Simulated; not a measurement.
# Electron–phonon coupling in Ta

Ta in the cubic space group Im3̄m, with a = 3.316 Å. Computed with PBE: phonons by linear response on 8 × 8 × 8 wavevectors and couplings interpolated to a 44 × 44 × 44 mesh, at the computed lattice constants.

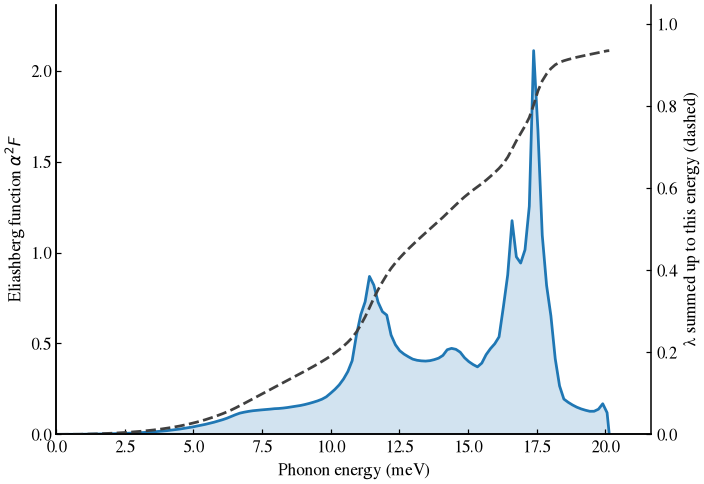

α²F counts the phonons at each energy, weighted by how strongly they scatter electrons at the Fermi level; λ is twice the integral of α²F(ω)/ω. The dashed line ends at λ = 0.94. Phonons under 13.1 meV supply half of it. The logarithmic mean of the phonon energies, weighted by the coupling, is 12.3 meV. The density of states at the Fermi level is 0.65 per eV, spin and cell.

Spin–orbit coupling is left out; with Ta in the crystal it can change these values noticeably.

The run (DFPT phonons and electron-phonon coupling, PBE, Ta, 1 atom, k-mesh 24×24×24, cutoff 420 eV, q-mesh 8×8×8, dense mesh 44×44×44) took 9 min on 1 × NVIDIA GB200 (shared by up to 2 runs) with 16 threads of Arm Neoverse V2, shared host.
